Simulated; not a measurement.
Single-point calculation of HfOs

System: HfOs (2 atoms in the cell).
Method: DFT, PBEsol, all-electron LAPW, scalar-relativistic; levels and slopes on a fine mesh, independent-particle optical spectra, no spin polarisation.

The structure derives from an entry of the Crystallography Open Database. Figures and captions count atoms from 1; the log counts them from 0 in places.

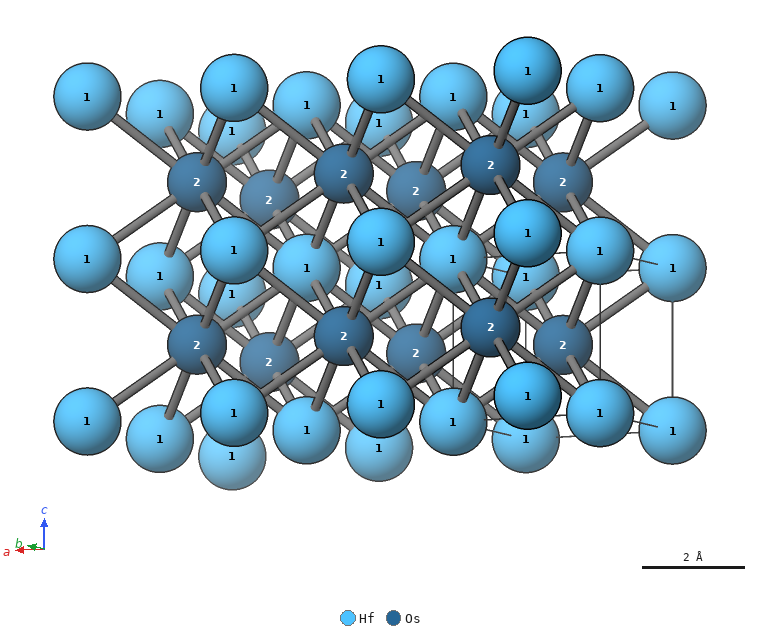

Fig. 1: The structure as given in the input (ball-and-stick view of the cell of the calculation, repeated 3 × 2 × 2, seen at an oblique angle; atoms are numbered from 1 in the order of the input). Near neighbours in the crystal (not all of them lie inside the picture): Hf has 8 Os at 2.79 Å; Os has 8 Hf at 2.79 Å.

Input
```yaml
crystal:
  lattice:
    - [3.22350604727, 0.0, 0.0]
    - [0.0, 3.22350604727, 0.0]
    - [0.0, 0.0, 3.22350604727]
  atoms:
    - { symbol: Hf, position: [0.0, 0.0, 0.0] }
    - { symbol: Os, position: [0.5, 0.5, 0.5] }
kpoints:
  mp_grid: { grid: [12, 12, 12] }
scf:
  occupations: { method: fermi_dirac, width: 0.08 }
hamiltonian:
  xc: pbesol
  pseudopotentials: { kind: all_electron, lapw: { basis_error: 0.001 } }
output:
  forces: true
  stress: true
  eigenvalues: true
  eigenstates:
    nscf_kmesh: { grid: [16, 16, 16] }
    de_dk: true
    e_range: [-14, 14]
  optics:
    e_range: [0, 20]
    de: 0.2
    sigma: 0.15
    bands: { spectra_wanted_up_to: 20 }
    nscf_kmesh: { grid: [16, 16, 16] }
    drude_damping: 0.05
checkpoint:
  write: ck
  write_wavefunctions: false
```

Machine: 1 thread of Arm Neoverse V1, 112 GiB of memory available, shared host.

Command:
```bash
dft run input.yaml --threads 1 --pin off --max-ram 3072MiB --backend cpu --events-out ev --progress --plain --runs-dir out
```

The program's output
```
LAPW: plane waves up to 8.506 Å⁻¹, error target 1.0e-3 eV per atom; small_component_spin mean_spin; Hf in spheres of 1.418 Å, 42 of its electrons in bands, Dirac shells []; Os in spheres of 1.374 Å, 40 of its electrons in bands, Dirac shells [] (how accurate: hamiltonian.pseudopotentials.lapw.basis_error, Limitations)
Engine: dft, aarch64-unknown-linux-gnu
Pseudopotentials: kind: all_electron
Pseudopotential: Hf, LAPW, valence charge 42, lapw/all_electron/scalar/gaussian/Hf, Koelling and Harmon's equation, gaussian nucleus
Pseudopotential: Os, LAPW, valence charge 40, lapw/all_electron/scalar/gaussian/Os, Koelling and Harmon's equation, gaussian nucleus
Functional definition: PBEsol
  exchange = pbesol_x
  correlation = pbesol_c
Crystal: 2 atoms, lattice volume = 33.495 Å³
Basis set: ecut = 275.68358139219504 eV, 365 PW (Γ), exchange–correlation at level 2
Bands: 50, of which v1, the nominal top of the filled ones, is band 41 counted from 1 (40 counted from 0)
Symmetry: 48 space group operations
Space group: Pm-3m (ITA 221), of the structure as read, at distance tolerance 3.2e-5 Å
k-points: 84 of 1728
Non-local potential: Hf, projectors of the file, none
Non-local potential: Os, projectors of the file, none
Initial density: superposition of atomic densities (chi_scale 0.1, normalization cell, long waves kept (reshape's long-wave potential 0.00 eV rms))
Initial wavefunctions: plane waves of lowest kinetic energy (no species holds an atomic orbital)
Functional: x = pbesol(κ = 0.804, μ = 0.12345679012345678), c = pbesol(β = 0.046)
iter 1 solved again at ethr=4.70e-4 eV; its pass at ethr=1.00e-1 eV (dr2=3.86e-1 eV) is discarded
SCF iter   1: F=—  HF=-879420.997163 eV  |F-HF|=—  |Δ(HF+E_count)|=         —  Δρ=3.13e-2  dr2=3.86e-1  ethr=4.70e-4  ⟨swp⟩=2.8  Hψ=25397  notcnv=0
preconditioner: auto → Resta (q_TF=auto, 3.167 Å⁻¹)  ε∞=3.2  [insulator: Δε(μ)=0.213 eV  Ē_g=31.377 eV  σ=0.080 eV  W_gap=0.56  n_scr=18 (ndim 8)  ℏωp=46.3 eV  f_vac=0.000  D(μ)=0.20/eV (n_scr^D=0)  ε∞_Penn≈3.2]
SCF iter   2: F=—  HF=-879420.728982 eV  |F-HF|=—  |Δ(HF+E_count)|=   2.68e-1  Δρ=1.43e-2  dr2=5.54e-2  ethr=4.70e-4  ⟨swp⟩=2.0  Hψ=12957  notcnv=0
preconditioner: auto → Kerker (q_TF=auto, 3.167 Å⁻¹)  [metal: Δε(μ)=0.156 eV  Ē_g=18.909 eV  σ=0.080 eV  W_gap=0.42  n_scr=18 (ndim 8)  ℏωp=36.3 eV  f_vac=0.000  D(μ)=0.20/eV (n_scr^D=0)]
SCF iter   3: F=—  HF=-879420.711420 eV  |F-HF|=—  |Δ(HF+E_count)|=   1.76e-2  Δρ=1.28e-2  dr2=9.55e-2  ethr=6.75e-5  ⟨swp⟩=2.0  Hψ=12299  notcnv=0
SCF iter   4: F=—  HF=-879420.680044 eV  |F-HF|=—  |Δ(HF+E_count)|=   3.14e-2  Δρ=4.99e-3  dr2=6.52e-3  ethr=6.75e-5  ⟨swp⟩=2.0  Hψ=11863  notcnv=0
SCF iter   5: F=—  HF=-879420.679135 eV  |F-HF|=—  |Δ(HF+E_count)|=         —  Δρ=3.79e-3  dr2=7.57e-3  ethr=7.95e-6  ⟨swp⟩=2.0  Hψ=12296  notcnv=0
the basis was enlarged: its passes take 577.4 KiB over the memory plan, 1 of 1 planned eigensolver slots
SCF iter   6: F=—  HF=-879420.679122 eV  |F-HF|=—  |Δ(HF+E_count)|=   1.30e-5  Δρ=1.46e-3  dr2=1.23e-3  ethr=7.95e-6  ⟨swp⟩=2.0  Hψ=12051  notcnv=0
SCF iter   7: F=—  HF=-879420.679043 eV  |F-HF|=—  |Δ(HF+E_count)|=   7.89e-5  Δρ=5.85e-4  dr2=1.24e-4  ethr=1.50e-6  ⟨swp⟩=2.0  Hψ=12298  notcnv=0
SCF iter   8: F=—  HF=-879420.679018 eV  |F-HF|=—  |Δ(HF+E_count)|=   2.52e-5  Δρ=3.19e-4  dr2=2.79e-5  ethr=1.51e-7  ⟨swp⟩=2.0  Hψ=12299  notcnv=0
iter 9 solved again at ethr=1.46e-9 eV; its pass at ethr=3.40e-8 eV (dr2=1.19e-6 eV) is discarded
SCF iter   9: F=—  HF=-879420.679018 eV  |F-HF|=—  |Δ(HF+E_count)|=   1.41e-7  Δρ=6.33e-5  dr2=1.19e-6  ethr=1.46e-9  ⟨swp⟩=2.0  Hψ=20817  notcnv=0
SCF iter  10: F=—  HF=-879420.679018 eV  |F-HF|=—  |Δ(HF+E_count)|=   3.67e-8  Δρ=1.28e-5  dr2=3.20e-8  ethr=1.46e-9  ⟨swp⟩=2.0  Hψ=12299  notcnv=0
SCF iter  11: F=—  HF=-879420.679018 eV  |F-HF|=—  |Δ(HF+E_count)|=   1.05e-8  Δρ=3.34e-6  dr2=2.28e-9  ethr=3.90e-11  ⟨swp⟩=2.0  Hψ=12299  notcnv=0
SCF iter  12: F=—  HF=-879420.679018 eV  |F-HF|=—  |Δ(HF+E_count)|=   4.66e-9  Δρ=2.49e-6  dr2=3.51e-9  ethr=1.14e-11 (applied; sched 2.78e-12)  ⟨swp⟩=2.0  Hψ=12299  notcnv=0
SCF iter  13: F=—  HF=-879420.679018 eV  |F-HF|=—  |Δ(HF+E_count)|=   6.87e-9  Δρ=9.68e-7  dr2=3.02e-10  ethr=1.14e-11 (applied; sched 2.78e-12)  ⟨swp⟩=2.0  Hψ=12299  notcnv=0
SCF iter  14: F=—  HF=-879420.679018 eV  |F-HF|=—  |Δ(HF+E_count)|=  4.66e-10  Δρ=7.11e-7  dr2=2.48e-10  ethr=1.14e-11 (applied; sched 1.00e-12)  ⟨swp⟩=2.0  Hψ=12299  notcnv=0
SCF iter  15: F=—  HF=-879420.679018 eV  |F-HF|=—  |Δ(HF+E_count)|=    0.00e0  Δρ=3.75e-7  dr2=7.54e-11  ethr=1.14e-11 (applied; sched 1.00e-12)  ⟨swp⟩=2.0  Hψ=12299  notcnv=0
SCF iter  16: F=-879420.679018 eV  HF=-879420.679018 eV  |F-HF|=2.33e-10  |Δ(HF+E_count)|=  8.15e-10  Δρ=6.57e-8  dr2=1.71e-12  ethr=1.14e-11 (applied; sched 1.00e-12)  ⟨swp⟩=2.0  Hψ=12299  notcnv=0
SCF 1 converged in 16 iterations: F = -879420.679018 eV  dr2 = 1.71e-12
```

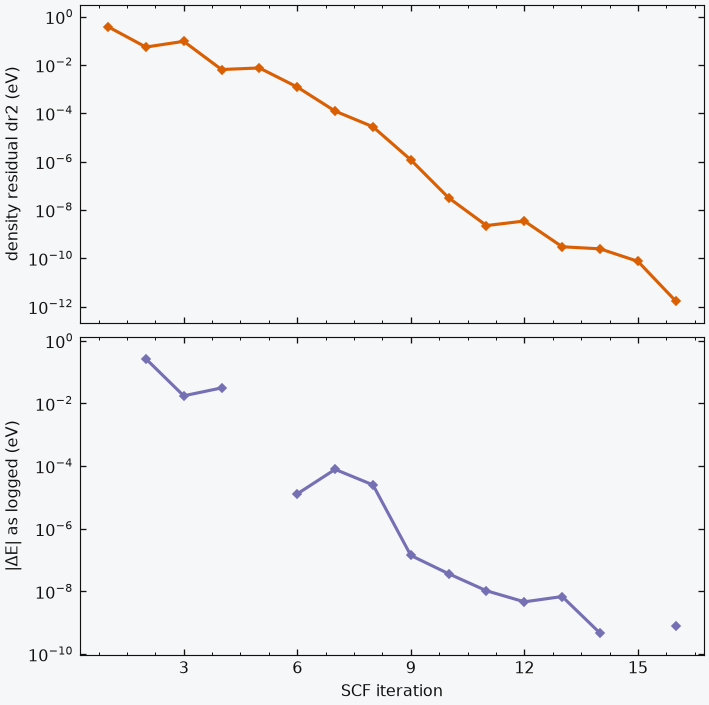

Fig. 2: Convergence of the self-consistent field: density residual dr2 and size of the energy change against the SCF iteration. The residual falls almost steadily, with no more than small rises.

```
the search or the solves at the SCF's close seem to have found levels that the self-consistency loop had missed (the run counts 1). By its estimate they hold under 1e-12 electrons; where the run keeps them, the occupations were computed again with them
NSCF: frozen V_eff on 165 k-points
the basis was enlarged: its passes take 9.9 MiB over the memory plan, 1 of 1 planned eigensolver slots
NSCF: frozen V_eff on 165 k-points
SCF converged after 16 iterations
Free energy (F): -879420.679018 eV
Harris-Foulkes:  -879420.679018 eV  (|F-HF|=2.33e-10)
Internal energy: -879420.674379 eV  (E = F + TS)
E sigma→0 (E₀):  -879420.676699 eV
Entropy (-TS):   -0.004639 eV (-2.320 meV/atom)
Fermi energy:    27.003754 eV
--- Per-component energies (eV) ---
  E_band       = -6301.734170
  E_kinetic    = 985417.696603
  E_xc         = -17416.657711
  E_electrostatic = -1847421.713272  (all electrons and nuclei)
  E_smearing   = -0.004639  (= −TS)
  E_closure    = 0.000000  (closes the sum)
  E_atoms      = -879399.503468  (free atoms, spherical and without spin; not in F)
  Σ components = -879420.679018   (vs F -879420.679018, Δ=0.00e0)
  Basis errors (estimates in eV, not in F): energy 2.7e-4 per atom: plane waves 2.3e-4 (1.2e-4 summed), levels above the bands 7.6e-66, relativity 5.4e-8, radial functions 4.3e-5, core shells 5.6e-7; eigenvalues (radial functions only) 4.0e-6; not estimated: angular momenta, meshes, grids; target (lapw.basis_error) 1.0e-3; muffin-tin radii Hf 1.418 Å, Os 1.374 Å
--- Forces (eV/Å), atoms counted from 1 ---
  atom   1  Hf    -0.00000000     0.00000000     0.00000000
  atom   2  Os    -0.00000000     0.00000000     0.00000000
  max |Σ_I F_I| component: 9.47e-30 eV/Å
--- Stress (GPa, compression-positive) ---
        0.037200       0.000000       0.000000
        0.000000       0.037200       0.000000
        0.000000       0.000000       0.037200
  P = ⅓ Tr σ = 0.0372 GPa (0.372 kbar)
--- Band table (eV; the first three rows and the last of 84) ---
  k-point 0: bands = ["-345.7788", "-345.7788", "-345.7788", "-239.8249", "-239.8249", "-239.7445", "-239.7445", "-239.7445", "-173.8703", "-173.8703", "-173.8569", "-173.8569", "-173.8569", "-58.9311", "-34.6446", "-19.5689", "-19.5689", "-19.5689", "-19.5232", "-19.5232", "-19.5232", "-19.4662", "-18.3302", "-18.3302", "-18.3302", "-3.2062", "-3.2062", "-3.2062", "15.4244", "15.4244", "15.4244", "15.4366", "15.4366", "15.4366", "15.4493", "17.9332", "21.5929", "21.5929", "25.4278", "25.4278", "25.4278", "29.5645", "29.5645", "33.2021", "33.2021", "33.2021", "35.1759", "35.1759", "35.1759", "41.7115"]
  k-point 1: bands = ["-345.7788", "-345.7788", "-345.7788", "-239.8249", "-239.8249", "-239.7445", "-239.7445", "-239.7445", "-173.8703", "-173.8703", "-173.8569", "-173.8569", "-173.8569", "-58.9309", "-34.6436", "-19.5690", "-19.5689", "-19.5689", "-19.5232", "-19.5232", "-19.5232", "-19.4662", "-18.3359", "-18.3294", "-18.3294", "-3.2366", "-3.2057", "-3.2057", "15.4221", "15.4252", "15.4252", "15.4333", "15.4369", "15.4369", "15.4479", "18.0965", "21.6704", "21.7158", "25.4061", "25.4061", "25.4798", "29.3437", "29.6330", "32.3424", "32.3424", "33.0705", "34.6219", "36.2008", "36.2008", "41.9089"]
  k-point 2: bands = ["-345.7788", "-345.7788", "-345.7788", "-239.8249", "-239.8249", "-239.7445", "-239.7445", "-239.7445", "-173.8703", "-173.8703", "-173.8569", "-173.8569", "-173.8569", "-58.9304", "-34.6408", "-19.5694", "-19.5688", "-19.5688", "-19.5233", "-19.5231", "-19.5231", "-19.4662", "-18.3513", "-18.3273", "-18.3273", "-3.3188", "-3.2042", "-3.2042", "15.4161", "15.4245", "15.4262", "15.4262", "15.4392", "15.4392", "15.4441", "18.5717", "21.8987", "22.0512", "25.3539", "25.3539", "25.6289", "28.7503", "29.7720", "31.0905", "31.0905", "32.7115", "33.4805", "37.9464", "37.9464", "42.4174"]
  k-point 83: bands = ["-345.7788", "-345.7788", "-345.7788", "-239.8249", "-239.8249", "-239.7445", "-239.7445", "-239.7445", "-173.8703", "-173.8703", "-173.8569", "-173.8569", "-173.8569", "-58.9227", "-34.5939", "-19.5705", "-19.5705", "-19.5705", "-19.5224", "-19.5224", "-19.5224", "-19.4664", "-18.4028", "-18.4028", "-18.4028", "-3.5482", "-3.5482", "-3.5482", "15.4151", "15.4191", "15.4191", "15.4191", "15.4540", "15.4540", "15.4540", "23.8146", "23.8146", "23.8146", "24.9439", "24.9439", "24.9439", "27.6800", "27.6800", "31.3975", "33.4636", "33.4636", "35.6702", "37.9901", "37.9901", "37.9901"]
--- Fermi surface from the table of eigenstates, both spin states counted (twice the sheets' area in a run without spin) ---
  How far the three rows differ hints at the mesh's error and does not bound it.
  reading                E - E_F (eV)   area (Å⁻²)  resistivity times mean free path along x, y, z (Ω·m²), under one mean free path over the surface
  by tetrahedra               -0.0298       12.604  2.4256e-15  2.4256e-15  2.4256e-15
  by the states' slopes       -0.0042       12.706  2.4060e-15  2.4060e-15  2.4060e-15
  on every second point       -0.0660        7.727  3.9565e-15  3.9565e-15  3.9565e-15
```

Summary

```tsv
quantity	value
outcome	converged
space group (tolerance 0.01 Å)	Pm-3m (221)
electrons in bands (core shells apart)	82
free energy	−879420.6790 eV
Fermi energy	27.004 eV
pressure	0.04 GPa
largest force (length of the vector)	under 0.001 eV/Å
wall time	6.7 min
peak memory	0.64 GiB
```

Remarks

The program warns: the optical spectrum is taken on partly filled bands. Spin–orbit coupling is left out, which matters for Hf and Os.
